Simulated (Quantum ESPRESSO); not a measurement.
## Bands by layer and vacuum level of monolayer HfNCl, strain -4 %

Aim: the bands that angle-resolved photoemission would see on monolayer HfNCl, strain -4 %, and the vacuum level. Spin–orbit coupling is left out of the bands unless a step names it.

Calculated with Quantum ESPRESSO 7.5; DFT, PBEsol, plane waves, ultrasoft GBRV pseudopotentials, scalar-relativistic.

### Step 1. Starting point

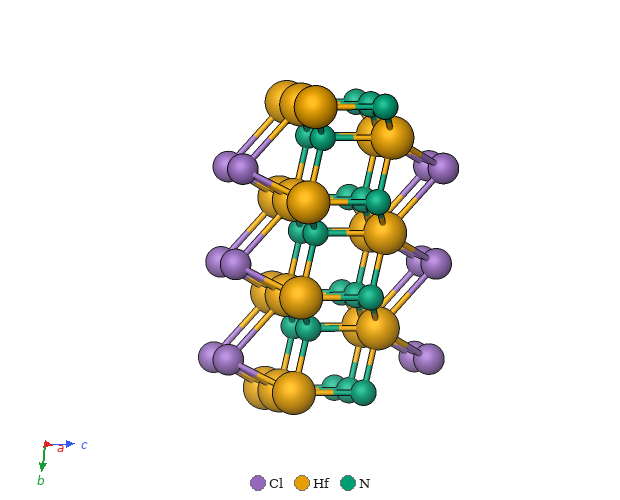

The cell as given, from the side, with the c axis across the page (chlorine purple, hafnium orange, nitrogen teal). 2×3×1 cells are drawn. Some periodic images of atoms are drawn too.

The cell holds 6 atoms: 2 Cl, 2 Hf and 2 N. Cell: a = 3.422 Å, b = 3.422 Å, c = 21.205 Å, α = 90.0°, β = 90.0°, γ = 120.0°. It derives from HfNCl. How the cell was made: sheets cut from a layered crystal; 1 sheet; biaxial strain (%): -4. Regions: L1, 1 atom (1 Cl); L2, 2 atoms (1 N and 1 Hf); L3, 2 atoms (1 Hf and 1 N); rest, 1 atom (1 Cl). Vacuum lies along c.

### Step 2. Relaxation

The cut or typed positions aren't at rest, and spectra shift with geometry, so the relaxation comes first. A dispersion term is on.

relax.in reads:

```
&control
  calculation = 'relax'
  prefix = 'pes'
  outdir = './tmp'
  pseudo_dir = './pp'
  tprnfor = .true.
  nstep = 45
  forc_conv_thr = 0.00117
/
&system
  ibrav = 0
  nat = 6
  ntyp = 3
  ecutwfc = 40.0
  ecutrho = 200.0
  occupations = 'smearing'
  nbnd = 32
  smearing = 'fd'
  degauss = 0.00147
  vdw_corr = 'dft-d3'
  dftd3_version = 4
/
&electrons
  conv_thr = 3.6e-08
  mixing_beta = 0.3
  electron_maxstep = 120
  mixing_mode = 'local-TF'
/
&ions
/
ATOMIC_SPECIES
Cl 35.4500 cl_pbesol_v1.4.uspp.F.UPF
Hf 178.4900 hf_pbesol_v1.uspp.F.UPF
N 14.0070 n_pbesol_v1.2.uspp.F.UPF
CELL_PARAMETERS angstrom
 3.422003421 0.000000000 0.000000000
 -1.711001710 2.963541894 0.000000000
 0.000000000 0.000000000 21.205206775
ATOMIC_POSITIONS crystal
Cl 0.333333333 0.666666667 0.646313281
Hf 0.666666667 0.333333333 0.561207377
N 0.000000000 0.000000000 0.540272788
N 0.666666667 0.333333333 0.459727212
Hf 0.000000000 0.000000000 0.438792623
Cl 0.333333333 0.666666667 0.353686719
K_POINTS automatic
6 6 1 0 0 0
```

The run is started by

```console
> OMP_NUM_THREADS=1 mpirun -n 4 pw.x -nk 4 -in relax.in > relax.out
```

Log:

```text
Program PWSCF v.7.5 starts

     This program is part of the open-source Quantum ESPRESSO suite
     for quantum simulation of materials; please cite
         "P. Giannozzi et al., J. Phys.:Condens. Matter 21 395502 (2009);
         "P. Giannozzi et al., J. Phys.:Condens. Matter 29 465901 (2017);
         "P. Giannozzi et al., J. Chem. Phys. 152 154105 (2020);
          URL
     in publications or presentations arising from this work. More details at

     Parallel version (MPI & OpenMP), running on       4 processor cores
     Number of MPI processes:                 4
     Threads/MPI process:                     1

     MPI processes distributed on     1 nodes
     122103 MiB available memory on the printing compute node when the environment starts

     Current dimensions of program PWSCF are:
     Max number of different atomic species (ntypx) = 10
     Max number of k-points (npk) =  40000
     Max angular momentum in pseudopotentials (lmaxx) =  4
     Message from routine setup:
     using ibrav=0 with symmetry is DISCOURAGED, use correct ibrav instead

     K-points division:     npool     =       4
     Subspace diagonalization in iterative solution of the eigenvalue problem:
     a serial algorithm will be used

     G-vector sticks info
     --------------------
     sticks:   dense  smooth     PW     G-vecs:    dense   smooth      PW
     Sum         583     463    139                69511    49451    8291

     Using Slab Decomposition

     bravais-lattice index     =            0
     lattice parameter (alat)  =       6.4666  a.u.
     unit-cell volume          =    1451.2112 (a.u.)^3
     number of atoms/cell      =            6
     number of atomic types    =            3
     number of electrons       =        48.00
     number of Kohn-Sham states=           32
     kinetic-energy cutoff     =      40.0000  Ry
     charge density cutoff     =     200.0000  Ry
     scf convergence threshold =      3.6E-08
     mixing beta               =       0.3000
     number of iterations used =            8  local-TF  mixing
     energy convergence thresh.=      1.0E-04
     force convergence thresh. =      1.2E-03
     Exchange-correlation= SLA  PW   PSX  PSC
                           (   1   4  10   8   0   0   0)
     nstep                     =           45

     celldm(1)=   6.466649  celldm(2)=   0.000000  celldm(3)=   0.000000
     celldm(4)=   0.000000  celldm(5)=   0.000000  celldm(6)=   0.000000

     crystal axes: (cart. coord. in units of alat)
               a(1) = (   1.000000   0.000000   0.000000 )
               a(2) = (  -0.500000   0.866025   0.000000 )
               a(3) = (   0.000000   0.000000   6.196723 )

     reciprocal axes: (cart. coord. in units 2 pi/alat)
               b(1) = (  1.000000  0.577350 -0.000000 )
               b(2) = (  0.000000  1.154701  0.000000 )
               b(3) = (  0.000000 -0.000000  0.161376 )

     PseudoPot. # 1 for Cl read from file:
     ./pp/cl_pbesol_v1.4.uspp.F.UPF
     Pseudo is Ultrasoft + core correction, Zval =  7.0
     Generated by new atomic code, or converted to UPF format
     Using radial grid of  909 points,  6 beta functions with:
                l(1) =   0
                l(2) =   0
                l(3) =   1
                l(4) =   1
                l(5) =   2
                l(6) =   2
     Q(r) pseudized with  8 coefficients,  rinner =    1.300   1.300   1.300
                                                       1.300   1.300

     PseudoPot. # 2 for Hf read from file:
     ./pp/hf_pbesol_v1.uspp.F.UPF
     Pseudo is Ultrasoft + core correction, Zval = 12.0
     Generated by new atomic code, or converted to UPF format
     Using radial grid of  921 points,  8 beta functions with:
                l(1) =   0
                l(2) =   0
                l(3) =   0
                l(4) =   1
                l(5) =   1
                l(6) =   2
                l(7) =   2
                l(8) =   3
     Q(r) pseudized with  6 coefficients,  rinner =    1.200   1.200   1.200
                                                       1.200   1.200   1.200
                                                       1.200

     PseudoPot. # 3 for N  read from file:
     ./pp/n_pbesol_v1.2.uspp.F.UPF
     Pseudo is Ultrasoft + core correction, Zval =  5.0
     Generated by new atomic code, or converted to UPF format
     Using radial grid of  729 points,  4 beta functions with:
                l(1) =   0
                l(2) =   0
                l(3) =   1
                l(4) =   1
     Q(r) pseudized with  8 coefficients,  rinner =    0.900   0.900   0.900

     atomic species   valence    mass     pseudopotential
     Cl                7.00    35.45000     Cl( 1.00)
     Hf               12.00   178.49000     Hf( 1.00)
     N                 5.00    14.00700     N ( 1.00)

     12 Sym. Ops., with inversion, found ( 6 have fractional translation)

   Cartesian axes

     site n.     atom                  positions (alat units)
         1        Cl     tau(   1) = (  -0.0000000   0.5773503   4.0050243  )
         2        Hf     tau(   2) = (   0.5000000   0.2886751   3.4776466  )
         3        N      tau(   3) = (   0.0000000   0.0000000   3.3479207  )
         4        N      tau(   4) = (   0.5000000   0.2886751   2.8488021  )
         5        Hf     tau(   5) = (   0.0000000   0.0000000   2.7190763  )
         6        Cl     tau(   6) = (  -0.0000000   0.5773503   2.1916986  )

     --------------------------------------------
     DFT-D3 Dispersion Correction (3-body terms):
     --------------------------------------------
       Reference C6 values for interpolation:

         atom   Coordination number   C6
         N          0.000            50.54
         N          0.994            44.25
         N          2.014            39.35
         N          2.990            31.16
         Cl         0.000           184.69
         Cl         0.997           180.80
         Hf         0.000          2882.48
         Hf         1.925          1560.77
         Hf         3.884           841.95

       Values used:

         atom   Coordination number  R0_AB[au]  C6      C8
         Cl         3.107            2.933    180.80   7543.49
         Hf        14.150            4.011    841.95 170130.07
         N          4.157            2.478     31.16    687.49
         N          4.157            2.478     31.16    687.49
         Hf        14.150            4.011    841.95 170130.07
         Cl         3.107            2.933    180.80   7543.49

         Molecular C6 ( Ry / a.u.^6 ) =      9120.54

[...]
Energy error            =      2.4E-05 Ry
     Gradient error          =      1.7E-03 Ry/Bohr

     number of scf cycles    =   7
     number of bfgs steps    =   6

     energy             old  =    -424.5896306783 Ry
     energy             new  =    -424.5896544710 Ry

     CASE: energy            _new < energy            _old

     new trust radius        =       0.0033824330 bohr
     new conv_thr            =       0.0000000004 Ry

ATOMIC_POSITIONS (crystal)
[...]
Hf              -0.0000000000       -0.0000000000        0.4362924485
Cl               0.3333333330        0.6666666670        0.3502267284

     XML data file
     NEW-OLD atomic charge density approx. for the potential

     Check: negative core charge=   -0.000017

[...]
per-process dynamical memory:    88.0 Mb

     Self-consistent Calculation

[...]
Threshold (ethr) on eigenvalues was too large:
     Diagonalizing with lowered threshold

[...]
total energy              =    -424.58966249 Ry
[...]
iteration #  2     ecut=    40.00 Ry     beta= 0.30
     Davidson diagonalization with overlap
     ethr =  8.96E-09,  avg # of iterations =  1.0

[...]
total cpu time spent up to now is      176.6 secs

     total energy              =    -424.58966097 Ry
     estimated scf accuracy    <       0.00000267 Ry

     iteration #  3     ecut=    40.00 Ry     beta= 0.30
     Davidson diagonalization with overlap
     ethr =  5.56E-09,  avg # of iterations =  2.0

     negative rho (up, down):  2.510E-01 0.000E+00

     total cpu time spent up to now is      178.2 secs

     total energy              =    -424.58966153 Ry
     estimated scf accuracy    <       0.00000006 Ry

     iteration #  4     ecut=    40.00 Ry     beta= 0.30
     Davidson diagonalization with overlap
     ethr =  1.33E-10,  avg # of iterations =  3.7

     negative rho (up, down):  2.510E-01 0.000E+00

     total cpu time spent up to now is      179.7 secs

     total energy              =    -424.58966153 Ry
     estimated scf accuracy    <       0.00000003 Ry

     iteration #  5     ecut=    40.00 Ry     beta= 0.30
     Davidson diagonalization with overlap
     ethr =  7.21E-11,  avg # of iterations =  2.0

     negative rho (up, down):  2.510E-01 0.000E+00

     total cpu time spent up to now is      181.3 secs

     total energy              =    -424.58966153 Ry
     estimated scf accuracy    <          4.9E-09 Ry

     iteration #  6     ecut=    40.00 Ry     beta= 0.30
     Davidson diagonalization with overlap
     ethr =  1.03E-11,  avg # of iterations =  2.9

     negative rho (up, down):  2.510E-01 0.000E+00

     total cpu time spent up to now is      182.8 secs

     total energy              =    -424.58966153 Ry
     estimated scf accuracy    <          3.4E-09 Ry

     iteration #  7     ecut=    40.00 Ry     beta= 0.30
     Davidson diagonalization with overlap
     ethr =  7.07E-12,  avg # of iterations =  2.0

     negative rho (up, down):  2.510E-01 0.000E+00

     total cpu time spent up to now is      184.2 secs

     total energy              =    -424.58966153 Ry
     estimated scf accuracy    <          1.5E-09 Ry

     iteration #  8     ecut=    40.00 Ry     beta= 0.30
     Davidson diagonalization with overlap
     ethr =  3.13E-12,  avg # of iterations =  1.3

     negative rho (up, down):  2.510E-01 0.000E+00

     total cpu time spent up to now is      185.7 secs

     total energy              =    -424.58966153 Ry
     estimated scf accuracy    <          7.6E-10 Ry

     iteration #  9     ecut=    40.00 Ry     beta= 0.30
     Davidson diagonalization with overlap
     ethr =  1.59E-12,  avg # of iterations =  2.6

     negative rho (up, down):  2.510E-01 0.000E+00

     total cpu time spent up to now is      186.8 secs

     End of self-consistent calculation

          k = 0.0000 0.0000 0.0000 (  6273 PWs)   bands (ev):

[...]
k = 0.0000 0.1925 0.0000 (  6229 PWs)   bands (ev):

[...]
k = 0.0000 0.3849 0.0000 (  6211 PWs)   bands (ev):

[...]
k = 0.0000-0.5774 0.0000 (  6146 PWs)   bands (ev):

[...]
k = 0.1667 0.2887 0.0000 (  6205 PWs)   bands (ev):

[...]
k = 0.1667 0.4811 0.0000 (  6176 PWs)   bands (ev):

   -60.0887 -60.0825 -29.2307 -29.2119 -28.9674 -28.9082 -28.8625 -28.8119
   -13.9719 -13.9566 -12.2198 -11.7611  -4.8426  -3.8868  -3.6125  -3.4015
    -3.0980  -2.9016  -2.4347  -1.9119  -1.6369  -1.1929  -0.4941   0.0057
     3.7906   4.6571   5.6002   5.8090   6.2515   6.4702   7.1251   7.8347

          k = 0.3333 0.5774 0.0000 (  6186 PWs)   bands (ev):

   -60.0834 -60.0834 -29.1941 -29.1941 -29.0723 -28.9718 -28.8462 -28.8462
   -13.8732 -13.8697 -11.8642 -11.8642  -4.2330  -4.2330  -3.4387  -3.4113
    -3.4113  -2.8126  -2.7830  -1.9425  -1.9425  -0.9463  -0.9463   0.1399
     3.0167   3.9519   5.7467   5.7467   6.9095   7.0776   7.8122   7.8122

     the Fermi energy is     1.6271 ev

!    total energy              =    -424.58966153 Ry
     estimated scf accuracy    <          1.2E-10 Ry
     smearing contrib. (-TS)   =       0.00000000 Ry
     internal energy E=F+TS    =    -424.58966153 Ry

     The total energy is F=E-TS. E is the sum of the following terms:
     one-electron contribution =   -2401.78556116 Ry
     hartree contribution      =    1207.03560710 Ry
     xc contribution           =    -180.49979610 Ry
     ewald contribution        =     950.74913932 Ry
     DFT-D3 Dispersion         =      -0.08905070 Ry

     convergence has been achieved in   9 iterations

     negative rho (up, down):  2.510E-01 0.000E+00

     Forces acting on atoms (cartesian axes, Ry/au):

     atom    1 type  1   force =    -0.00000000   -0.00000000   -0.00031513
     atom    2 type  2   force =     0.00000000    0.00000000    0.00055711
     atom    3 type  3   force =     0.00000000   -0.00000000    0.00033370
     atom    4 type  3   force =     0.00000000   -0.00000000   -0.00033370
     atom    5 type  2   force =    -0.00000000    0.00000000   -0.00055711
     atom    6 type  1   force =    -0.00000000   -0.00000000    0.00031513

     Total force =     0.001021     Total SCF correction =     0.000029
     Energy error            =      7.1E-06 Ry
     Gradient error          =      5.6E-04 Ry/Bohr

     bfgs converged in   8 scf cycles and   7 bfgs steps
     (criteria: energy <  1.0E-04 Ry, force <  1.2E-03 Ry/Bohr)

     End of BFGS Geometry Optimization

     Final energy             =    -424.5896615322 Ry

     File ./tmp/pes.bfgs deleted, as requested
Begin final coordinates

ATOMIC_POSITIONS (crystal)
Cl               0.3333333330        0.6666666670        0.6497732716
Hf               0.6666666670        0.3333333330        0.5637075515
N               -0.0000000000        0.0000000000        0.5401649726
N                0.6666666670        0.3333333330        0.4598350274
Hf              -0.0000000000       -0.0000000000        0.4362924485
Cl               0.3333333330        0.6666666670        0.3502267284
End final coordinates

     XML data file, charge density, pseudopotentials, collected wavefunctions

     Called by init_run:

     Called by electrons:

     Called by c_bands:

     Called by *egterg:

     Called by h_psi:
                                        0.00s GPU  (     848 calls)

     General routines

     Parallel routines

=------------------------------------------------------------------------------=
   JOB DONE.
=------------------------------------------------------------------------------=
Note: The following floating-point exceptions are signalling: IEEE_UNDERFLOW_FLAG
Note: The following floating-point exceptions are signalling: IEEE_UNDERFLOW_FLAG
Note: The following floating-point exceptions are signalling: IEEE_UNDERFLOW_FLAG
Note: The following floating-point exceptions are signalling: IEEE_UNDERFLOW_FLAG
```

Wall time 3.1 min (4 MPI ranks of Intel Xeon at 2.70GHz, shared host); 13 min of CPU time.

Step by step:

```csv
step,energy less that of the first step (eV),largest force (eV/Å)
1,0.0000,0.9144
2,-0.0301,0.3829
3,-0.0459,0.3500
4,-0.0534,0.2777
5,-0.0598,0.1690
6,-0.0644,0.0894
7,-0.0647,0.0436
8,-0.0648,0.0143
```

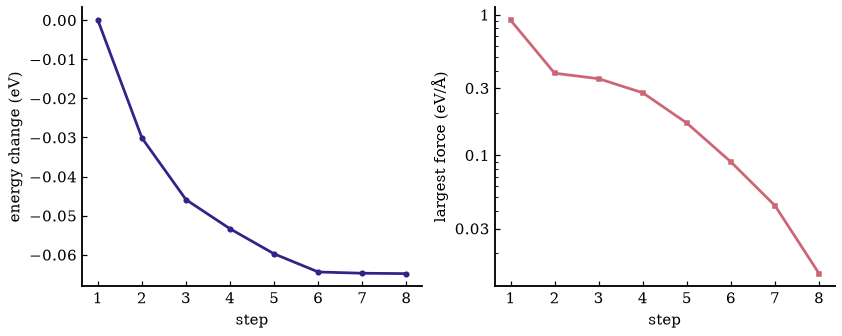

Energy and largest force along the relaxation.

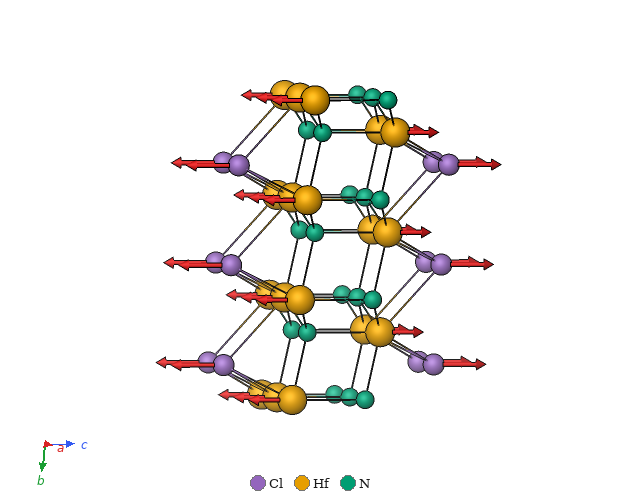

Displacements in the relaxation, exaggerated; the longest in the cell stands for 0.07 Å. 2×3×1 cells are drawn. Some periodic images of atoms are drawn too.

The atoms that moved most (Å):

```csv
atom,dx,dy,dz,length
Cl1,0.000,0.000,0.073,0.073
Cl6,0.000,0.000,-0.073,0.073
Hf2,0.000,0.000,0.053,0.053
Hf5,0.000,0.000,-0.053,0.053
```

The relaxed structure:

```xyz
6
Lattice="3.4220 0.0000 0.0000 -1.7110 2.9635 0.0000 0.0000 0.0000 21.2052" Properties=species:S:1:pos:R:3
Cl    0.0000    1.9757   13.7786
Hf    1.7110    0.9878   11.9535
N     0.0000    0.0000   11.4543
N     1.7110    0.9878    9.7509
Hf    0.0000    0.0000    9.2517
Cl    0.0000    1.9757    7.4266
```

A gap read on the k-mesh alone can miss the band edges.

Numbers from this step:

* free energy: -5776.8366 eV
* Fermi energy: 1.627 eV
* gap on the k-mesh: 2.410 eV

The relaxation ends 11 meV an atom lower, with a largest force of 0.014 eV/Å.

(Part 1 of 3 ends here.)

[Logs are printed without paths, hosts, clocks, repeated set-up lines and the standing remarks that a program may print on its own settings, such as how far it seeks lower states.]

[Hosts, paths, dates, database ids (printed as entryN), source tags and the programs' standing remarks are cut or masked in the printed files.]

[Maps of the electrostatic potential energy from the unnamed code leave out the sawtooth potential of an applied field or a dipole correction, so their vacuum need not be flat; work functions include it.]
